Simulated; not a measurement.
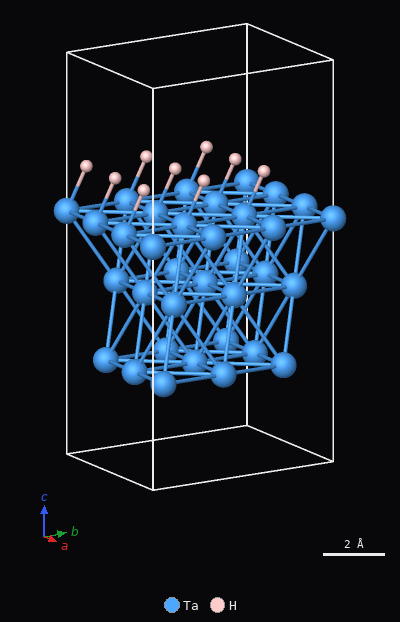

The input geometry (ball-and-stick view of the 3 × 3 repeat of the cell, with the vacuum cut short, seen slightly off an axis). An atom can appear more than once, as a periodic image.

Ta3H: geometry relaxation (part 1 of 2)

System: Ta3H (slab, 4 atoms in the cell).
Method: DFT PBE, scalar-relativistic, plane waves, PAW, PAW set soft_1, no spin polarisation.

The structure derives from an entry of the Crystallography Open Database. The input holds or restrains some coordinates. Forces given for the steps count only the free coordinates.

## Input
```yaml
crystal:
  lattice:
    - [2.9861803526, 0.0, 0.0]
    - [-1.4930901763, 2.5861080456, 0.0]
    - [0.0, 0.0, 20.3075821516]
  atoms:
    - { symbol: Ta, position: [0.6666666667, 0.3333333333, 0.1969707654] }
    - { symbol: Ta, position: [0.3333333333, 0.6666666667, 0.3153261455] }
    - { symbol: Ta, position: [0.0, 0.0, 0.4337090495] }
    - { symbol: H, position: [0.3333333333, 0.1666666667, 0.5108387426] }
basis:
  ecutwfc: 420
kpoints:
  mp_grid: { grid: [9, 9, 1] }
hamiltonian:
  xc: pbe
  pseudopotentials: { kind: paw, paw: { folder: soft_1 } }
scf:
  occupations: { method: gaussian, width: 0.1 }
output:
  forces: true
  eigenvalues: true
  write_density: true
  write_potential: true
  elf: true
  volumetric_format: npy
relax:
  adjacent_minimum: "off"
  f_tol: 0.025
  max_steps: 16
  constraints: [{ sites: [0, 1, 2] }, { sites: [3], fix: xy }]
efield:
  axis: 3
  dipole_correction: true
  ramp_width: 0.04
```

Run on 1 thread of Arm Neoverse V2, 24 GiB of memory available, shared host.

Launched with:
```bash
dft run input.yaml --threads 1 --pin off --max-ram 3072MiB --backend cpu --events-out ev --progress --plain --runs-dir out
```

## The program's output
```
Engine: dft, aarch64-unknown-linux-gnu
Pseudopotentials: kind: paw
Pseudopotential: Ta, paw, valence charge 13, recommended cutoff 420 eV (normal), [file]
Pseudopotential: H, paw, valence charge 1, recommended cutoff 420 eV (normal), [file]
Functional definition: PBE
  parameter kappa = 0.804
  parameter beta = 0.06672455060314922
  exchange = pbe_x(kappa = kappa, mu = beta*pi^2/3)
  correlation = pbe_c(beta = beta)
Crystal: 4 atoms, lattice volume = 156.827 Å³
Basis set: ecut = 420 eV, 2983 PW (Γ), exchange–correlation on 40×40×288 points (8 copies of the dense FFT grid, shifted against one another)
Bands: 24, of which v1, the nominal top of the filled ones, is band 20 counted from 1 (19 counted from 0)
Symmetry: 2 space group operations
Space group: Cm (ITA 8), of the structure as read, at distance tolerance 5.4e-5 Å
k-points: 25 of 81 (time reversal used)
Non-local potential: Ta, projectors of the file, l = 0: 3, l = 1: 2, l = 2: 2, l = 3: 1
Non-local potential: H, projectors of the file, l = 0: 2, l = 1: 1
PAW form: soft (Blöchl's): semilocal exchange-correlation on the pseudo side does not see the compensation charge
PAW one-centre angular grid: Ta, 590 points (default); XC on 64 Gauss nodes
PAW one-centre angular grid: H, 110 points (default); XC on 64 Gauss nodes
Initial density: superposition of atomic densities (neutral atoms: chi_scale 0, normalization atom)
Initial wavefunctions: pseudopotential atomic-orbital guess
Functional: x = pbe(κ = 0.804, μ = 0.2195149727645171), c = pbe(β = 0.06672455060314922)
SCF iter   1: F=—  HF=-29814.141183 eV  |F-HF|=—  |Δ(HF+E_count)|=         —  Δρ=4.19e-2  dr2=2.21e1  ethr=3.10e-3  p=-0.000 e·Å  D=-1.46e-6 V/Å  ΔV_dip=0.00 eV  dr2_dipole=6.09e0  V_vac-E_F(+/−)=7.10/7.10 eV  ⟨swp⟩=7.4  Hψ=3026  notcnv=0
efield: sawtooth ramp at fractional position 0.8339 (placed from the atoms, in the widest stretch of the axis that holds none; the zero of the levels goes with the place), width 0.0400; the density the first Hamiltonian is built on has a dipole p = -0.000 e·Å; the dipole correction subtracts the counter field D = -1.46e-6 V/Å, which shifts the + side's vacuum level by +0.00 eV against the − side's; the planar-averaged density in the ramp window peaks in size at 6.1e-6 e/Å³
preconditioner: auto → LDOS  [metal: Δε(μ)=0.079 eV  Ē_g=3.773 eV  σ=0.100 eV  W_gap=0.38  n_scr=14 (ndim 8)  ℏωp=11.9 eV  f_vac=0.517  D(μ)=2.82/eV (n_scr^D=10)  β→1.0]
SCF iter   2: F=—  HF=-29815.823441 eV  |F-HF|=—  |Δ(HF+E_count)|=    1.68e0  Δρ=4.39e-2  dr2=8.55e1  ethr=3.10e-3  p=-0.263 e·Å  D=-3.03e-1 V/Å  ΔV_dip=6.15 eV  dr2_dipole=4.17e1  V_vac-E_F(+/−)=5.90/-0.25 eV  ⟨swp⟩=6.9  Hψ=2070  notcnv=0  defer=1  recentre
SCF iter   3: F=—  HF=-29812.840623 eV  |F-HF|=—  |Δ(HF+E_count)|=    2.98e0  Δρ=1.86e-2  dr2=4.43e0  ethr=3.10e-3  p=-0.036 e·Å  D=-4.12e-2 V/Å  ΔV_dip=0.84 eV  dr2_dipole=1.68e0  V_vac-E_F(+/−)=6.30/5.48 eV  ⟨swp⟩=4.9  Hψ=1696  notcnv=0
SCF iter   4: F=—  HF=-29812.642189 eV  |F-HF|=—  |Δ(HF+E_count)|=   1.98e-1  Δρ=7.14e-3  dr2=9.81e-1  ethr=3.10e-3  p=-0.039 e·Å  D=-4.47e-2 V/Å  ΔV_dip=0.91 eV  dr2_dipole=3.09e-1  V_vac-E_F(+/−)=5.54/4.63 eV  ⟨swp⟩=2.2  Hψ=958  notcnv=0
SCF iter   5: F=—  HF=-29812.625885 eV  |F-HF|=—  |Δ(HF+E_count)|=   1.63e-2  Δρ=3.26e-3  dr2=5.05e-2  ethr=2.45e-3  p=-0.054 e·Å  D=-6.18e-2 V/Å  ΔV_dip=1.25 eV  dr2_dipole=8.72e-4  V_vac-E_F(+/−)=5.35/4.10 eV  ⟨swp⟩=1.0  Hψ=656  notcnv=0
SCF iter   6: F=—  HF=-29812.622350 eV  |F-HF|=—  |Δ(HF+E_count)|=   3.53e-3  Δρ=1.95e-3  dr2=1.00e-1  ethr=1.26e-4  p=-0.043 e·Å  D=-4.95e-2 V/Å  ΔV_dip=1.00 eV  dr2_dipole=3.82e-2  V_vac-E_F(+/−)=5.32/4.32 eV  ⟨swp⟩=2.1  Hψ=818  notcnv=0
SCF iter   7: F=—  HF=-29812.621992 eV  |F-HF|=—  |Δ(HF+E_count)|=   3.59e-4  Δρ=5.23e-4  dr2=3.46e-3  ethr=1.26e-4  p=-0.036 e·Å  D=-4.13e-2 V/Å  ΔV_dip=0.84 eV  dr2_dipole=1.21e-3  V_vac-E_F(+/−)=5.34/4.51 eV  ⟨swp⟩=1.0  Hψ=601  notcnv=0
SCF iter   8: F=—  HF=-29812.622073 eV  |F-HF|=—  |Δ(HF+E_count)|=   8.15e-5  Δρ=1.90e-4  dr2=3.83e-5  ethr=8.64e-6  p=-0.034 e·Å  D=-3.92e-2 V/Å  ΔV_dip=0.80 eV  dr2_dipole=3.78e-7  V_vac-E_F(+/−)=5.35/4.55 eV  ⟨swp⟩=1.9  Hψ=706  notcnv=0
SCF iter   9: F=—  HF=-29812.622096 eV  |F-HF|=—  |Δ(HF+E_count)|=   2.28e-5  Δρ=9.05e-5  dr2=6.66e-5  ethr=3.91e-8  p=-0.034 e·Å  D=-3.95e-2 V/Å  ΔV_dip=0.80 eV  dr2_dipole=2.08e-5  V_vac-E_F(+/−)=5.35/4.54 eV  ⟨swp⟩=19.4  Hψ=6718  notcnv=0
SCF iter  10: F=-29812.622079 eV  HF=-29812.622099 eV  |F-HF|=2.03e-5  |Δ(HF+E_count)|=   3.11e-6  Δρ=2.58e-5  dr2=1.54e-5  ethr=3.91e-8  p=-0.035 e·Å  D=-3.98e-2 V/Å  ΔV_dip=0.81 eV  dr2_dipole=6.11e-6  V_vac-E_F(+/−)=5.35/4.54 eV  ⟨swp⟩=11.9  Hψ=5340  notcnv=0
SCF 1 converged in 10 iterations: F = -29812.622079 eV  dr2 = 1.54e-5
  greatest PAW one-centre occupation: 0.999 electrons in one spin orbital (limit 2), on the Ta atom at site 1 (counted from 0), in its partial waves of l = 0
relax step   1: F+E_penalty+E_count = -29812.62207886 eV  Δ(F+E_penalty+E_count) = +0.000e0 eV  max|allowed force component| = 1.378e-1 eV/Å  Δτ_max = 0.0000 Å  (10 SCF iters, dr2 threshold 1.56e-5 eV, accepted)
Initial density: handed on by an earlier stage of this run
Initial wavefunctions: those handed on with the density
iter 1 solved again at ethr=2.97e-5 eV; its pass at ethr=3.10e-3 eV (dr2=1.19e-2 eV) is discarded
SCF iter   1: F=—  HF=-29812.623066 eV  |F-HF|=—  |Δ(HF+E_count)|=         —  Δρ=1.19e-3  dr2=1.16e-2  ethr=2.97e-5  p=-0.035 e·Å  D=-3.98e-2 V/Å  ΔV_dip=0.81 eV  dr2_dipole=3.18e-3  V_vac-E_F(+/−)=5.34/4.53 eV  ⟨swp⟩=1.3  Hψ=1813  notcnv=0
efield: sawtooth ramp at fractional position 0.8339 (handed on by an earlier solve), width 0.0400; the density the first Hamiltonian is built on has a dipole p = -0.035 e·Å; the dipole correction subtracts the counter field D = -3.98e-2 V/Å, which shifts the + side's vacuum level by +0.81 eV against the − side's; the planar-averaged density in the ramp window peaks in size at 5.5e-6 e/Å³
preconditioner: auto → LDOS  [metal: Δε(μ)=0.012 eV  Ē_g=3.427 eV  σ=0.100 eV  W_gap=0.07  n_scr=14 (ndim 8)  ℏωp=11.9 eV  f_vac=0.530  D(μ)=6.00/eV (n_scr^D=58)  β→1.0]
SCF iter   2: F=—  HF=-29812.622485 eV  |F-HF|=—  |Δ(HF+E_count)|=   5.81e-4  Δρ=2.77e-4  dr2=1.24e-4  ethr=2.89e-5  p=-0.036 e·Å  D=-4.17e-2 V/Å  ΔV_dip=0.85 eV  dr2_dipole=7.87e-6  V_vac-E_F(+/−)=5.39/4.54 eV  ⟨swp⟩=1.9  Hψ=644  notcnv=0
SCF iter   3: F=—  HF=-29812.622485 eV  |F-HF|=—  |Δ(HF+E_count)|=   4.64e-7  Δρ=1.04e-4  dr2=7.33e-5  ethr=3.11e-7  p=-0.036 e·Å  D=-4.17e-2 V/Å  ΔV_dip=0.85 eV  dr2_dipole=1.08e-5  V_vac-E_F(+/−)=5.38/4.54 eV  ⟨swp⟩=3.0  Hψ=1201  notcnv=0
SCF iter   4: F=—  HF=-29812.622482 eV  |F-HF|=—  |Δ(HF+E_count)|=   3.09e-6  Δρ=4.61e-5  dr2=2.14e-5  ethr=1.83e-7  p=-0.036 e·Å  D=-4.19e-2 V/Å  ΔV_dip=0.85 eV  dr2_dipole=4.19e-6  V_vac-E_F(+/−)=5.39/4.54 eV  ⟨swp⟩=2.4  Hψ=918  notcnv=0
SCF iter   5: F=-29812.622481 eV  HF=-29812.622481 eV  |F-HF|=9.92e-7  |Δ(HF+E_count)|=   7.06e-7  Δρ=1.24e-5  dr2=1.03e-6  ethr=2.97e-9  p=-0.036 e·Å  D=-4.20e-2 V/Å  ΔV_dip=0.85 eV  dr2_dipole=2.29e-7  V_vac-E_F(+/−)=5.39/4.54 eV  ⟨swp⟩=14.0  Hψ=5784  notcnv=0
SCF 2 converged in 5 iterations: F = -29812.622481 eV  dr2 = 1.03e-6
relax step   2: F+E_penalty+E_count = -29812.62248051 eV  Δ(F+E_penalty+E_count) = -4.017e-4 eV  max|allowed force component| = 1.069e-1 eV/Å  Δτ_max = 0.0284 Å  (5 SCF iters, dr2 threshold 1.19e-6 eV, accepted)
SCF iter   1: F=—  HF=-29812.623281 eV  |F-HF|=—  |Δ(HF+E_count)|=         —  Δρ=5.45e-4  dr2=2.24e-3  ethr=6.21e-5  p=-0.036 e·Å  D=-4.20e-2 V/Å  ΔV_dip=0.85 eV  dr2_dipole=5.95e-4  V_vac-E_F(+/−)=5.39/4.54 eV  ⟨swp⟩=2.0  Hψ=1073  notcnv=0
efield: sawtooth ramp at fractional position 0.8339 (handed on by an earlier solve), width 0.0400; the density the first Hamiltonian is built on has a dipole p = -0.036 e·Å; the dipole correction subtracts the counter field D = -4.20e-2 V/Å, which shifts the + side's vacuum level by +0.85 eV against the − side's; the planar-averaged density in the ramp window peaks in size at 5.6e-6 e/Å³
preconditioner: auto → LDOS  [metal: Δε(μ)=0.011 eV  Ē_g=3.431 eV  σ=0.100 eV  W_gap=0.06  n_scr=14 (ndim 8)  ℏωp=11.9 eV  f_vac=0.530  D(μ)=5.99/eV (n_scr^D=58)  β→1.0]
SCF iter   2: F=—  HF=-29812.623163 eV  |F-HF|=—  |Δ(HF+E_count)|=   1.19e-4  Δρ=1.29e-4  dr2=2.57e-5  ethr=5.60e-6  p=-0.036 e·Å  D=-4.12e-2 V/Å  ΔV_dip=0.84 eV  dr2_dipole=1.94e-6  V_vac-E_F(+/−)=5.37/4.53 eV  ⟨swp⟩=1.9  Hψ=862  notcnv=0
SCF iter   3: F=—  HF=-29812.623168 eV  |F-HF|=—  |Δ(HF+E_count)|=   5.51e-6  Δρ=4.59e-5  dr2=1.47e-5  ethr=1.79e-9  p=-0.036 e·Å  D=-4.12e-2 V/Å  ΔV_dip=0.84 eV  dr2_dipole=2.22e-6  V_vac-E_F(+/−)=5.37/4.54 eV  ⟨swp⟩=17.0  Hψ=6443  notcnv=0
SCF iter   4: F=—  HF=-29812.623168 eV  |F-HF|=—  |Δ(HF+E_count)|=   4.02e-7  Δρ=1.94e-5  dr2=3.85e-6  ethr=3.69e-8  p=-0.036 e·Å  D=-4.11e-2 V/Å  ΔV_dip=0.83 eV  dr2_dipole=8.09e-7  V_vac-E_F(+/−)=5.37/4.54 eV  ⟨swp⟩=1.2  Hψ=679  notcnv=0
SCF iter   5: F=-29812.623168 eV  HF=-29812.623168 eV  |F-HF|=9.67e-8  |Δ(HF+E_count)|=   4.62e-8  Δρ=4.53e-6  dr2=1.34e-7  ethr=1.79e-9  p=-0.036 e·Å  D=-4.10e-2 V/Å  ΔV_dip=0.83 eV  dr2_dipole=2.39e-8  V_vac-E_F(+/−)=5.37/4.54 eV  ⟨swp⟩=10.6  Hψ=4931  notcnv=0
SCF 3 converged in 5 iterations: F = -29812.623168 eV  dr2 = 1.34e-7
relax step   3: F+E_penalty+E_count = -29812.62316775 eV  Δ(F+E_penalty+E_count) = -6.872e-4 eV  max|allowed force component| = 3.605e-3 eV/Å  Δτ_max = 0.0132 Å  (5 SCF iters, dr2 threshold 7.15e-7 eV, accepted)
iter 1 solved again at ethr=3.28e-10 eV; its pass at ethr=3.10e-3 eV (dr2=1.31e-7 eV) is discarded
SCF iter   1: F=—  HF=-29812.623166 eV  |F-HF|=—  |Δ(HF+E_count)|=         —  Δρ=4.51e-6  dr2=1.32e-7  ethr=3.28e-10  p=-0.036 e·Å  D=-4.10e-2 V/Å  ΔV_dip=0.83 eV  dr2_dipole=2.35e-8  V_vac-E_F(+/−)=5.37/4.54 eV  ⟨swp⟩=1.0  Hψ=1800  notcnv=0
efield: sawtooth ramp at fractional position 0.8339 (handed on by an earlier solve), width 0.0400; the density the first Hamiltonian is built on has a dipole p = -0.036 e·Å; the dipole correction subtracts the counter field D = -4.10e-2 V/Å, which shifts the + side's vacuum level by +0.83 eV against the − side's; the planar-averaged density in the ramp window peaks in size at 5.9e-6 e/Å³
SCF iter   2: F=-29812.623168 eV  HF=-29812.623168 eV  |F-HF|=2.22e-8  |Δ(HF+E_count)|=   1.86e-6  Δρ=2.28e-6  dr2=3.52e-8  ethr=2.50e-10  p=-0.036 e·Å  D=-4.10e-2 V/Å  ΔV_dip=0.83 eV  dr2_dipole=4.37e-9  V_vac-E_F(+/−)=5.37/4.54 eV  ⟨swp⟩=8.4  Hψ=4523  notcnv=0
SCF 4 converged in 2 iterations: F = -29812.623168 eV  dr2 = 3.52e-8
relax step   4: F+E_penalty+E_count = -29812.62316785 eV  Δ(F+E_penalty+E_count) = -9.910e-8 eV  max|allowed force component| = 3.682e-3 eV/Å  Δτ_max = 0.0000 Å  (2 SCF iters, accepted)
```

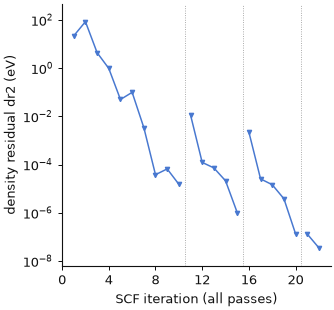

Convergence of the self-consistent field: density residual dr2 against the SCF iteration. The dotted lines part the SCF passes of the relaxation: geometry steps, rejected trials and re-solves on a re-selected basis. The passes take 10, 5, 5 and 2 iterations.

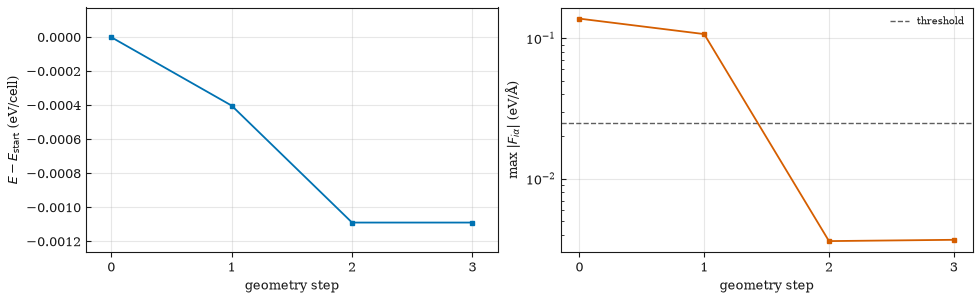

Progress of the restrained relaxation, step by step (the first geometry is step 0 here and step 1 in the log).
